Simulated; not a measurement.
**Bi_Zn (+1) in a 72-atom cell of ZnO (P6_3mc)**

How does the lattice of ZnO (P6_3mc) respond to Bi_Zn at charge +1, and which states lie at the filling edge? The model is a cell of 72 host atoms with 1 Zn taken out and 1 Bi put in.

Main program and level: unnamed code; plane-wave PAW DFT, r2SCAN; relaxation and single points of a defect supercell at fixed charge in a uniform background.

## 1. Set-up

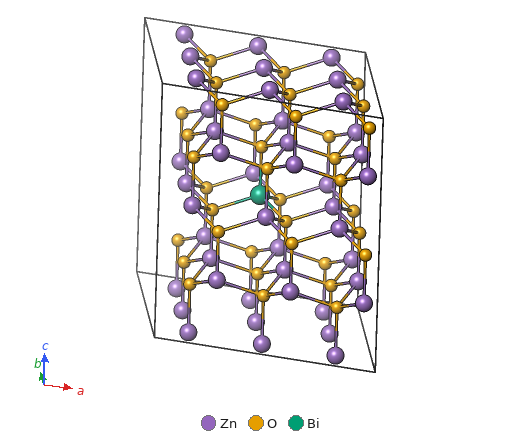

The starting structure, seen slightly off an axis (zinc purple, oxygen orange, bismuth teal). Some periodic images of atoms are drawn too.

The cell holds 72 atoms: 35 Zn, 36 O and 1 Bi. Its edges and angles: a = 9.705 Å, b = 9.705 Å, c = 10.424 Å, α = 90.0°, β = 90.0°, γ = 120.0°. It derives from ZnO (space group P6_3mc). Nearest the centre at fractional (0.444, 0.556, 0.500): Bi38 at 0.00 Å, O11 at 1.97 Å, O43 at 1.97 Å, O35 at 1.97 Å, O40 at 1.98 Å, Zn9 at 3.21 Å, Zn41 at 3.21 Å, Zn13 at 3.21 Å. The cell carries charge +1.

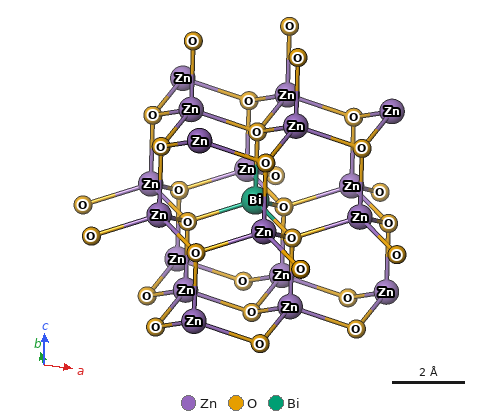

The atoms within 5 Å of the centre.

Structure file:

```xyz
72
Lattice="9.7047 0.0000 0.0000 -4.8523 8.4045 0.0000 0.0000 0.0000 10.4244" Properties=species:S:1:pos:R:3 pbc="T T T"
Zn    1.6174    0.9338    2.6083
Zn    0.0000    1.8677    0.0022
O     1.6174    0.9338    4.5862
O     0.0000    1.8677    1.9801
Zn    1.6174    0.9338    7.8205
Zn    0.0000    1.8677    5.2144
O     1.6174    0.9338    9.7984
O     0.0000    1.8677    7.1923
Zn    0.0000    3.7353    2.6083
Zn   -1.6174    4.6692    0.0022
O     0.0000    3.7353    4.5862
O    -1.6174    4.6692    1.9801
Zn    0.0000    3.7353    7.8205
Zn   -1.6174    4.6692    5.2144
O     0.0000    3.7353    9.7984
O    -1.6174    4.6692    7.1923
Zn   -1.6174    6.5368    2.6083
Zn   -3.2349    7.4707    0.0022
O    -1.6174    6.5368    4.5862
O    -3.2349    7.4707    1.9801
Zn   -1.6174    6.5368    7.8205
Zn   -3.2349    7.4707    5.2144
O    -1.6174    6.5368    9.7984
O    -3.2349    7.4707    7.1923
Zn    4.8523    0.9338    2.6083
Zn    3.2349    1.8677    0.0022
O     4.8523    0.9338    4.5862
O     3.2349    1.8677    1.9801
Zn    4.8523    0.9338    7.8205
Zn    3.2349    1.8677    5.2144
O     4.8523    0.9338    9.7984
O     3.2349    1.8677    7.1923
Zn    3.2349    3.7353    2.6083
Zn    1.6174    4.6692    0.0022
O     3.2349    3.7353    4.5862
O     1.6174    4.6692    1.9801
Zn    3.2349    3.7353    7.8205
Bi    1.6174    4.6692    5.2144
O     3.2349    3.7353    9.7984
O     1.6174    4.6692    7.1923
Zn    1.6174    6.5368    2.6083
Zn    0.0000    7.4707    0.0022
O     1.6174    6.5368    4.5862
O     0.0000    7.4707    1.9801
Zn    1.6174    6.5368    7.8205
Zn    0.0000    7.4707    5.2144
O     1.6174    6.5368    9.7984
O     0.0000    7.4707    7.1923
Zn    8.0872    0.9338    2.6083
Zn    6.4698    1.8677    0.0022
O     8.0872    0.9338    4.5862
O     6.4698    1.8677    1.9801
Zn    8.0872    0.9338    7.8205
Zn    6.4698    1.8677    5.2144
O     8.0872    0.9338    9.7984
O     6.4698    1.8677    7.1923
Zn    6.4698    3.7353    2.6083
Zn    4.8523    4.6692    0.0022
O     6.4698    3.7353    4.5862
O     4.8523    4.6692    1.9801
Zn    6.4698    3.7353    7.8205
Zn    4.8523    4.6692    5.2144
O     6.4698    3.7353    9.7984
O     4.8523    4.6692    7.1923
Zn    4.8523    6.5368    2.6083
Zn    3.2349    7.4707    0.0022
O     4.8523    6.5368    4.5862
O     3.2349    7.4707    1.9801
Zn    4.8523    6.5368    7.8205
Zn    3.2349    7.4707    5.2144
O     4.8523    6.5368    9.7984
O     3.2349    7.4707    7.1923
```

Known beforehand: the electronic dielectric constant, (5.30, 5.30, 5.34), and the static one, (10.07, 10.07, 10.93), from a response run on this crystal (DFPT, PBEsol) at that run's own cell.

The cell's shortest repeat is 9.7 Å.

## 2. Relaxing the atoms, r2SCAN

Each atom starts 0.05 Å or so off its site in a random direction: a symmetric start keeps its symmetry, and would miss off-centre moves and Jahn–Teller distortions. Forces are taken at one point at (¼, ¼, ¼). The cell holds 1 electron fewer than the neutral one, with a uniform background that keeps it neutral on the whole.

Contents of qp1.relax/input.yaml:

```yaml
crystal:
  lattice:
    - [3.23489549, 0.0, 0.0]
    - [-1.61744775, 2.80150168, 0.0]
    - [0.0, 0.0, 5.2122085]
  atoms:
    - { symbol: Zn, position: [0.66666667, 0.33333333, 0.50041752] }
    - { symbol: Zn, position: [0.33333333, 0.66666667, 0.00041752] }
    - { symbol: O, position: [0.66666667, 0.33333333, 0.87989248] }
    - { symbol: O, position: [0.33333333, 0.66666667, 0.37989248] }
  supercell: [3, 3, 2]
  defects: [{ substitution: { at: 37, symbol: Bi } }]
total_charge: 1
basis:
  ecutwfc: 500
  xc_grid: 2
hamiltonian:
  xc: r2scan
  pseudopotentials: { kind: paw, paw: { folder: soft_1 } }
kpoints:
  mp_grid: { grid: [1, 1, 1], shift: [0.25, 0.25, 0.25] }
scf:
  occupations: { method: fixed }
  max_iter: 60
output:
  forces: true
  charged_corrections: { epsilon: [5.3, 5.3, 5.34], static_epsilon: [10.07, 10.07, 10.93] }
relax:
  f_tol: 0.02
  max_steps: 80
  random_displacement: { amplitude: 0.05, seed: 560 }
checkpoint:
  write: "../qp1.relax.run"
  compress: false
  write_wavefunctions: true
  write_every: 100000
```

On the command line:

```console
dft run input.yaml --threads 4 --pin off --max-ram 15073MiB --backend cpu --events-out ev --progress --plain --runs-dir out
```

Numbers of over 12 decimals in the logs are rounded to 6 here.

The log of the run:

```text
[... repeated set-up lines and file paths are left out, and long positions are rounded to six places ...]
Engine: dft, aarch64-unknown-linux-gnu
Pseudopotentials: kind: paw
Pseudopotential: Zn, paw, valence charge 12, recommended cutoff 500 eV (meta_gga), soft_1/Zn.paw
Pseudopotential: O, paw, valence charge 6, recommended cutoff 500 eV (meta_gga), soft_1/O.paw
Pseudopotential: Bi, paw, valence charge 15, recommended cutoff 500 eV (meta_gga), soft_1/Bi.paw
Functional definition: r2SCAN
  parameter k0 = 0.174
  parameter k1 = 0.065
  parameter a1 = 4.9479
  exchange = r2scan_x(k0 = k0, k1 = k1, a1 = a1)
  correlation = r2scan_c
Crystal: 72 atoms, lattice volume = 850.248 Å³
Basis set: ecut = 500 eV, 21561 PW (Γ), exchange–correlation on 144×144×160 points (8 copies of the dense FFT grid, shifted against one another)
Bands: 397, of which v1, the nominal top of the filled ones, is band 325 counted from 1 (324 counted from 0)
Symmetry: 1 space group operations
k-points: 1
Non-local potential: Zn, projectors of the file, l = 0: 2, l = 1: 2, l = 2: 3, l = 3: 1
Non-local potential: O, projectors of the file, l = 0: 2, l = 1: 2, l = 2: 1
Non-local potential: Bi, projectors of the file, l = 0: 2, l = 1: 2, l = 2: 2, l = 3: 1
PAW form: soft (Blöchl's): semilocal exchange-correlation on the pseudo side does not see the compensation charge
PAW frozen core: Zn, regenerated for the run's functional (the file was generated under x = pbe(κ = 0.804, μ = 0.219515), c = pbe(β = 0.066725))
PAW frozen core: O, regenerated for the run's functional (the file was generated under x = pbe(κ = 0.804, μ = 0.219515), c = pbe(β = 0.066725))
PAW frozen core: Bi, regenerated for the run's functional (the file was generated under x = pbe(κ = 0.804, μ = 0.219515), c = pbe(β = 0.066725))
PAW one-centre angular grid: Zn, 590 points (default); XC on 160 Gauss nodes
PAW one-centre angular grid: O, 302 points (default); XC on 160 Gauss nodes
PAW one-centre angular grid: Bi, 590 points (default); XC on 160 Gauss nodes
Initial density: superposition of atomic densities (chi_scale 0.1, normalization cell, long waves kept (reshape's long-wave potential 0.08 eV rms))
Initial wavefunctions: pseudopotential atomic-orbital guess
Functional: x = r2scan, c = r2scan; τ floored in thin density (d = 2e-4 eV/Å³)
SCF iter   1: F=—  HF=-149329.926841 eV  |F-HF|=—  |Δ(HF+E_count)|=         —  Δρ=1.29e-1  dr2=7.76e1  dr2_τ=1.74e0  ethr=3.10e-3  ⟨swp⟩=5.0  Hψ=1446  notcnv=0  defer=70
preconditioner: auto → Resta (q_TF=auto, 2.609 Å⁻¹)  ε∞=5.6  [insulator: Δε(μ)=1.187 eV  Ē_g=15.193 eV  n_scr=242 (ndim 8)  ℏωp=32.5 eV  f_vac=0.000  ε∞_Penn≈5.6]
SCF iter   2: F=—  HF=-149309.648254 eV  |F-HF|=—  |Δ(HF+E_count)|=    2.03e1  Δρ=3.14e-2  dr2=7.68e0  dr2_τ=3.31e-1  ethr=3.10e-3  ⟨swp⟩=3.0  Hψ=725  notcnv=0  defer=70
SCF iter   3: F=—  HF=-149308.542404 eV  |F-HF|=—  |Δ(HF+E_count)|=    1.11e0  Δρ=2.17e-2  dr2=3.43e0  dr2_τ=7.37e-2  ethr=1.18e-3  ⟨swp⟩=2.0  Hψ=717  notcnv=0  defer=69
SCF iter   4: F=—  HF=-149308.514945 eV  |F-HF|=—  |Δ(HF+E_count)|=   2.75e-2  Δρ=8.89e-3  dr2=3.29e-1  dr2_τ=1.14e-2  ethr=5.28e-4  ⟨swp⟩=3.0  Hψ=619  notcnv=0  defer=70
SCF iter   5: F=—  HF=-149308.755228 eV  |F-HF|=—  |Δ(HF+E_count)|=   2.40e-1  Δρ=3.45e-3  dr2=7.95e-2  dr2_τ=2.93e-3  ethr=5.06e-5  ⟨swp⟩=3.0  Hψ=721  notcnv=0  defer=70
SCF iter   6: F=—  HF=-149308.735763 eV  |F-HF|=—  |Δ(HF+E_count)|=   1.95e-2  Δρ=1.55e-3  dr2=1.02e-2  dr2_τ=2.67e-4  ethr=1.22e-5  ⟨swp⟩=2.0  Hψ=653  notcnv=0  defer=70
SCF iter   7: F=—  HF=-149308.737425 eV  |F-HF|=—  |Δ(HF+E_count)|=   1.66e-3  Δρ=3.93e-4  dr2=8.72e-4  dr2_τ=4.52e-5  ethr=1.57e-6  ⟨swp⟩=2.0  Hψ=611  notcnv=0  defer=70
SCF iter   8: F=—  HF=-149308.738278 eV  |F-HF|=—  |Δ(HF+E_count)|=   8.53e-4  Δρ=2.86e-4  dr2=3.50e-4  dr2_τ=1.50e-5  ethr=1.34e-7  ⟨swp⟩=2.0  Hψ=651  notcnv=0  defer=66
SCF iter   9: F=—  HF=-149308.738086 eV  |F-HF|=—  |Δ(HF+E_count)|=   1.92e-4  Δρ=4.88e-5  dr2=1.52e-5  dr2_τ=8.90e-7  ethr=5.39e-8  ⟨swp⟩=2.0  Hψ=614  notcnv=0  defer=66
SCF iter  10: F=-149308.738086 eV  HF=-149308.738090 eV  |F-HF|=4.03e-6  |Δ(HF+E_count)|=   4.09e-6  Δρ=2.86e-5  dr2=5.51e-6  dr2_τ=6.45e-7  ethr=1.54e-9  ⟨swp⟩=4.0  Hψ=1335  notcnv=0
SCF 1 converged in 10 iterations: F = -149308.738086 eV  dr2 = 5.51e-6
  greatest PAW one-centre occupation: 0.989 electrons in one spin orbital (limit 2), on the Bi atom at site 37 (counted from 0), in its partial waves of l = 2
relax step   1: F+E_penalty+E_count = -149308.73808603 eV  Δ(F+E_penalty+E_count) = +0.000e0 eV  max|allowed force component| = 4.867e0 eV/Å  Δτ_max = 0.0000 Å  (10 SCF iters, dr2 threshold 1.00e-5 eV, accepted)
[... the SCF cycles and remarks between the steps are left out from here to the last step ...]
relax step   2: F+E_penalty+E_count = -149311.42621787 eV  Δ(F+E_penalty+E_count) = -2.688e0 eV  max|allowed force component| = 1.087e0 eV/Å  Δτ_max = 0.1766 Å  (8 SCF iters, dr2 threshold 1.00e-4 eV, accepted)
relax step   3: F+E_penalty+E_count = -149312.02767534 eV  Δ(F+E_penalty+E_count) = -6.015e-1 eV  max|allowed force component| = 5.982e-2 eV/Å  Δτ_max = 0.1445 Å  (7 SCF iters, dr2 threshold 7.39e-5 eV, accepted)
relax step   4: F+E_penalty+E_count = -149312.03213462 eV  Δ(F+E_penalty+E_count) = -4.459e-3 eV  max|allowed force component| = 1.654e-1 eV/Å  Δτ_max = 0.0357 Å  (9 SCF iters, accepted)
relax step   5: F+E_penalty+E_count = -149312.03343764 eV  Δ(F+E_penalty+E_count) = -1.303e-3 eV  max|allowed force component| = 2.860e-2 eV/Å  Δτ_max = 0.0140 Å  (6 SCF iters, dr2 threshold 1.71e-6 eV, accepted)
relax step   6: F+E_penalty+E_count = -149312.03390128 eV  Δ(F+E_penalty+E_count) = -4.636e-4 eV  max|allowed force component| = 2.876e-2 eV/Å  Δτ_max = 0.0111 Å  (7 SCF iters, accepted)
SCF iter   1: F=—  HF=-149312.031956 eV  |F-HF|=—  |Δ(HF+E_count)|=         —  Δρ=5.88e-4  dr2=1.65e-3  dr2_τ=9.40e-3  ethr=2.65e-6  ⟨swp⟩=5.0  Hψ=903  notcnv=0  defer=70
SCF iter   2: F=—  HF=-149312.033326 eV  |F-HF|=—  |Δ(HF+E_count)|=   1.37e-3  Δρ=2.89e-4  dr2=2.81e-4  dr2_τ=1.81e-5  ethr=2.54e-7  ⟨swp⟩=2.0  Hψ=761  notcnv=0  defer=70
SCF iter   3: F=—  HF=-149312.033336 eV  |F-HF|=—  |Δ(HF+E_count)|=   9.59e-6  Δρ=1.09e-4  dr2=6.20e-5  dr2_τ=7.56e-6  ethr=4.32e-8  ⟨swp⟩=2.0  Hψ=656  notcnv=0  defer=66
SCF iter   4: F=—  HF=-149312.034026 eV  |F-HF|=—  |Δ(HF+E_count)|=   6.90e-4  Δρ=2.45e-5  dr2=3.72e-6  dr2_τ=5.09e-7  ethr=9.53e-9  ⟨swp⟩=2.0  Hψ=656  notcnv=0  defer=66
SCF iter   5: F=—  HF=-149312.034028 eV  |F-HF|=—  |Δ(HF+E_count)|=   2.11e-6  Δρ=9.21e-6  dr2=7.76e-7  dr2_τ=2.48e-8  ethr=5.72e-10  ⟨swp⟩=2.0  Hψ=656  notcnv=0  defer=66
SCF iter   6: F=—  HF=-149312.034028 eV  |F-HF|=—  |Δ(HF+E_count)|=   2.02e-7  Δρ=5.21e-6  dr2=1.46e-7  dr2_τ=9.00e-9  ethr=1.19e-10  ⟨swp⟩=2.0  Hψ=656  notcnv=0  defer=66
SCF iter   7: F=-149312.034028 eV  HF=-149312.034028 eV  |F-HF|=5.82e-10  |Δ(HF+E_count)|=   6.15e-8  Δρ=1.50e-6  dr2=1.18e-8  dr2_τ=5.28e-10  ethr=1.54e-11  ⟨swp⟩=4.0  Hψ=1334  notcnv=0
SCF 7 converged in 7 iterations: F = -149312.034028 eV  dr2 = 1.18e-8
relax step   7: F+E_penalty+E_count = -149312.03402806 eV  Δ(F+E_penalty+E_count) = -1.268e-4 eV  max|allowed force component| = 6.695e-3 eV/Å  Δτ_max = 0.0073 Å  (7 SCF iters, accepted)
NSCF: frozen V_eff on 1 k-points
the band table was solved once a step of the walk had ended and its energy, with any forces and stress, was formed, with the checks that follow a solve (1564 applications of the Hamiltonian). They found nothing against the state; [...]
iter 1 solved again at ethr=1.83e-12 eV; its pass at ethr=3.10e-3 eV (dr2=1.19e-8 eV) is discarded
SCF iter   1: F=—  HF=-149312.034028 eV  |F-HF|=—  |Δ(HF+E_count)|=         —  Δρ=1.50e-6  dr2=1.18e-8  dr2_τ=5.28e-10  ethr=1.83e-12  ⟨swp⟩=2.0  Hψ=1423  notcnv=0
SCF iter   2: F=-149312.034028 eV  HF=-149312.034028 eV  |F-HF|=9.02e-10  |Δ(HF+E_count)|=   2.53e-9  Δρ=7.49e-7  dr2=3.87e-9  dr2_τ=1.72e-10  ethr=1.82e-12  ⟨swp⟩=3.0  Hψ=1051  notcnv=0
SCF 8 converged in 2 iterations: F = -149312.034028 eV  dr2 = 3.87e-9
NSCF: frozen V_eff on 1 k-points
the band table was solved once a step of the walk had ended and its energy, with any forces and stress, was formed, with the checks that follow a solve (1122 applications of the Hamiltonian). They found nothing against the state; [...]
SCF converged after 2 iterations
Free energy (F): -149312.034028 eV
Harris-Foulkes:  -149312.034028 eV  (|F-HF|=9.02e-10)
Internal energy: -149312.034028 eV  (E = F + TS)
E sigma→0 (E₀):  -149312.034028 eV
Fermi energy:    7.315507 eV
--- Per-component energies (eV) ---
  E_band       = 879.052572
  E_kinetic    = 11447.177873
  E_local      = -79014.434905  (includes V_loc(G=0)·N_el)
  E_nonlocal   = 31385.428161
  E_hartree    = 29811.099081
  E_xc         = -5114.670624
  E_vxc        = -5573.733586  (∫ρ·V_xc dr)
  E_paw        = -83768.163382  (= ΣΔE_a)
  E_vpaw       = -17316.805999  (= ΣTr[D̂ρ^β])
  E_aug_tail   = 0.011644  (compensation charges beyond the density's cutoff)
  E_vtau       = 329.212094  (kinetic-family band-sum trace: ∫τ·v_τ [+ j·A + Jᵃ·Aᵃ] dr)
  E_ewald      = -54051.815766
  E_core_change = -6.666109  (= ΣΔE_core)
  E_smearing   = -0.000000  (= −TS)
  E_closure    = 0.000000  (closes the sum)
  E_deformation_potential = 14.457635  (in the stress; not in F)
  Σ components = -149312.034028   (vs F -149312.034028, Δ=0.00e0)
--- Forces (eV/Å), atoms counted from 1 ---
  atom   1  Zn     0.00033239    -0.00092118     0.00174077
  atom   2  Zn     0.00043205    -0.00225698     0.00161303
  [... 6 atoms left out ...]
  atom   9  Zn    -0.00223586    -0.00317072     0.00249905
  [... 1 atom left out ...]
  atom  11  O     -0.00182100     0.00524234    -0.00276131
  [... 1 atom left out ...]
  atom  13  Zn    -0.00313754    -0.00267311    -0.00572986
  [... 19 atoms left out ...]
  atom  33  Zn     0.00015406     0.00049274     0.00219253
  [... 1 atom left out ...]
  atom  35  O      0.00065424    -0.00153196     0.00192340
  [... 2 atoms left out ...]
  atom  38  Bi     0.00623558    -0.00319645    -0.00265544
  [... 1 atom left out ...]
  atom  40  O      0.00016176    -0.00098862     0.00623933
  atom  41  Zn     0.00212921     0.00201763     0.00219033
  [... 1 atom left out ...]
  atom  43  O     -0.00647878    -0.00034825    -0.00180685
  [... 1 atom left out ...]
  atom  45  Zn     0.00091946     0.00233837    -0.00364218
  [... 27 atoms left out ...]
  max |Σ_I F_I| component: 2.89e-2 eV/Å
--- Charged-cell corrections in eV (Makov–Payne, q = +1.000 e, ε = [10.070, 10.070, 10.930]) ---
  F (periodic)     = -149312.034028  (uncorrected; the corrections below are reported, never added to it)
  E_corr1          = +0.209311  (monopole, q²α_M/2ε̄L, of the cell on which ε is isotropic)
  F Makov-Payne    = -149311.824717  (F + E_corr1; no measured alignment; for a localised charge, not one spread in a band: unchecked)
  no potential alignment in this run, which stands beside a crystal: run the host's input off dft write-host-input, and read the two finished runs by dft place-levels (neither reads a slab, a wire or a sheet, whose cell leaves a vacuum)
--- Band table (eV) ---
  k-point 0: bands = ["-15.9501", "-15.9472", "-15.8880", "-15.7718", [... 389 left out ...] "17.8743", "17.9796", "18.0468", "18.1147"]
--- Relaxed structure (7 steps of the walk, 7 accepted, 0 SCFs on fresh bases) ---
  F+E_penalty+E_count = -149312.03402806 eV   max|allowed force component| = 6.695e-3 eV/Å
  atoms:
    - { symbol: Zn, position: [0.222290, 0.110785, 0.249778] }
    - { symbol: Zn, position: [0.108988, 0.218786, -0.000125] }
    [... 6 atoms left out ...]
    - { symbol: Zn, position: [0.216815, 0.442246, 0.237344] }
    [... 1 atom left out ...]
    - { symbol: O, position: [0.201633, 0.435276, 0.429805] }
    [... 1 atom left out ...]
    - { symbol: Zn, position: [0.213787, 0.440930, 0.762019] }
    [... 19 atoms left out ...]
    - { symbol: Zn, position: [0.559493, 0.441848, 0.236987] }
    [... 1 atom left out ...]
    - { symbol: O, position: [0.567228, 0.434205, 0.429100] }
    [... 2 atoms left out ...]
    - { symbol: Bi, position: [0.445224, 0.555973, 0.504479] }
    [... 1 atom left out ...]
    - { symbol: O, position: [0.444553, 0.556589, 0.721027] }
    - { symbol: Zn, position: [0.559000, 0.784519, 0.237324] }
    [... 1 atom left out ...]
    - { symbol: O, position: [0.565855, 0.799577, 0.429743] }
    [... 1 atom left out ...]
    - { symbol: Zn, position: [0.560191, 0.787420, 0.762009] }
    [... 27 atoms left out ...]
```

Run time: 4.9 min. Hardware: 4 threads of Arm Neoverse V1, shared host; peak memory 2.9 GiB; 19 min of CPU time.

Relaxation path:

| step | energy less that of the first step (eV) | largest force component (eV/Å) |
| --- | --- | --- |
| 1 | 0.0000 | 4.8667 |
| 2 | -2.6881 | 1.0871 |
| 3 | -3.2896 | 0.0598 |
| 4 | -3.2940 | 0.1654 |
| 5 | -3.2954 | 0.0286 |
| 6 | -3.2958 | 0.0288 |
| 7 | -3.2959 | 0.0067 |

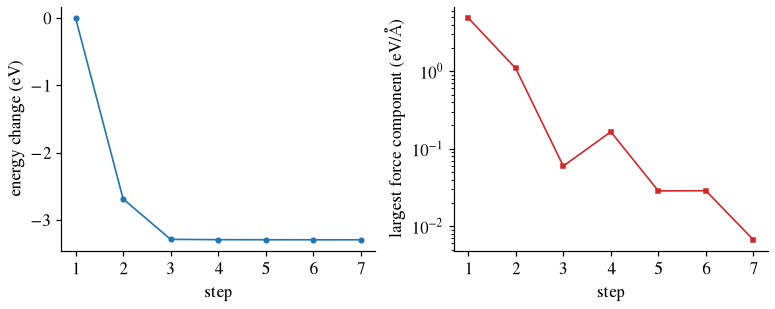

Energy and largest force along the relaxation.

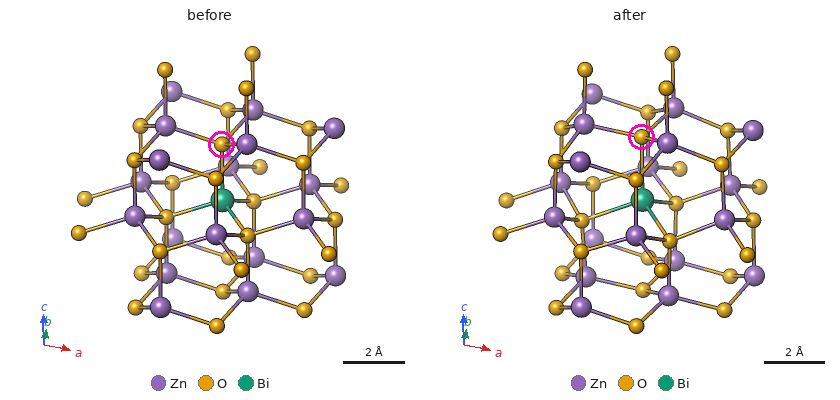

Before and after: the atoms that start within 5 Å of the centre. O40, which moves most, is ringed if it is among them.

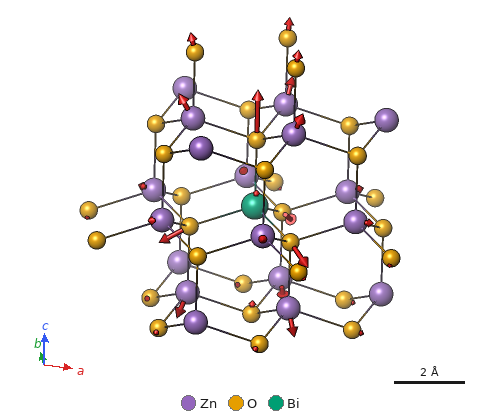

Displacements in the relaxation from the typed sites near the centre, exaggerated, the mean shift taken out; the longest in the cell stands for 0.33 Å.

The atoms that moved most (Å, from the sites as typed, ahead of the random displacement, the mean shift of all atoms taken out):

| atom | dx | dy | dz | length |
| --- | --- | --- | --- | --- |
| O40 | -0.003 | 0.001 | 0.327 | 0.327 |
| O35 | 0.164 | -0.093 | -0.110 | 0.218 |
| O43 | -0.005 | 0.176 | -0.103 | 0.204 |
| O11 | -0.154 | -0.084 | -0.102 | 0.204 |
| Zn33 | 0.052 | -0.029 | -0.134 | 0.147 |
| Zn13 | -0.064 | -0.037 | 0.127 | 0.146 |
| Zn45 | -0.001 | 0.074 | 0.126 | 0.146 |
| Zn37 | 0.064 | -0.037 | 0.123 | 0.143 |

The largest force component ends at 0.0067 eV/Å, within the tolerance of 0.02 eV/Å. The energy fell by 3.30 eV, counted from the randomly displaced start.

Neighbours of Bi38 at the end:

| atom | distance (Å) |
| --- | --- |
| O11 | 2.190 |
| O43 | 2.191 |
| O35 | 2.194 |
| O40 | 2.257 |
| O36 | 3.228 |
| Zn30 | 3.298 |
| Zn70 | 3.298 |
| Zn6 | 3.299 |
| Zn62 | 3.299 |
| Zn37 | 3.306 |
| Zn14 | 3.310 |
| Zn46 | 3.311 |
| Zn45 | 3.315 |
| Zn13 | 3.315 |

(Part 1 of 2 ends here.)

[Logs are printed without paths, hosts, clocks, repeated set-up lines and the standing remarks that a program may print on its own settings, such as how far it seeks lower states.]

[Hosts, paths, dates, database ids (printed as entryN), source tags and the programs' standing remarks are cut or masked in the printed files.]

[A defect's name tells the site on which it was built; relaxed atoms can leave that site.]

[For some hosts the program warned that the k-mesh of the response run may be too coarse for force constants and the static dielectric constant; such warnings are not shown here.]
